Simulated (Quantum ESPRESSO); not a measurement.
# Neighbours in Na, shell by shell

Na, cubic, space group Im3̄m (No. 229), a = 4.167 Å. This is the relaxed structure, by PBEsol in Quantum ESPRESSO.

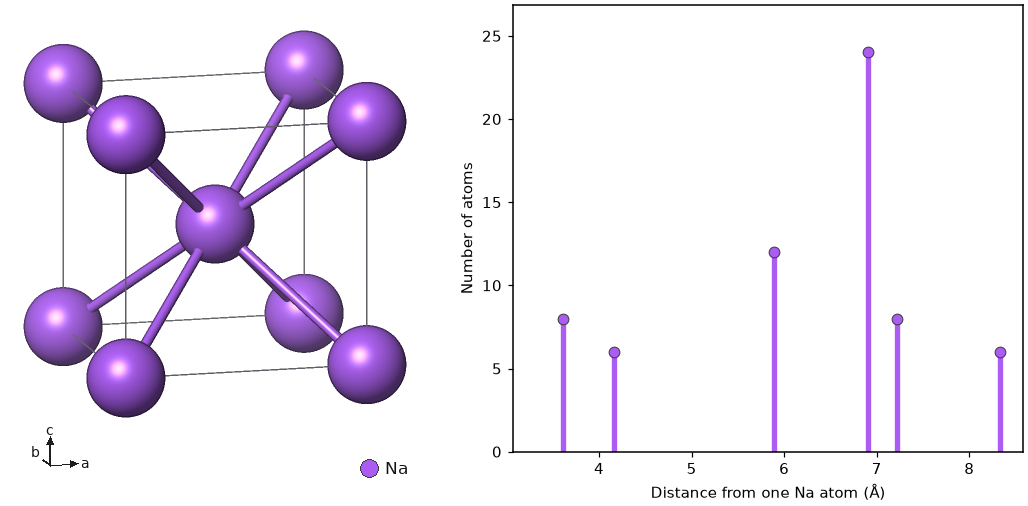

Counting outward from one Na, the atoms come in shells: 8 Na at 3.61 Å, 6 Na at 4.17 Å, 12 Na at 5.89 Å and 24 Na at 6.91 Å. Eight nearest neighbours with six more only 15 % farther out mark a body-centred cubic lattice. A pair distribution function has its peaks at these distances, each broadened by the atoms' motion.

```
distance (Å)  element  atoms
       3.608       Na      8
       4.167       Na      6
       5.892       Na     12
       6.910       Na     24
       7.217       Na      8
       8.333       Na      6
```

Cost of the run (Quantum ESPRESSO's pw.x, cell relaxation, PBEsol, Na, 1 atom, k-mesh 12×12×12, cutoff 612.3 eV): 18 s of wall time on 4 MPI ranks of Intel Xeon Platinum 8488C (Sapphire Rapids), shared host.

[This study's Quantum ESPRESSO runs used version 7.5.]
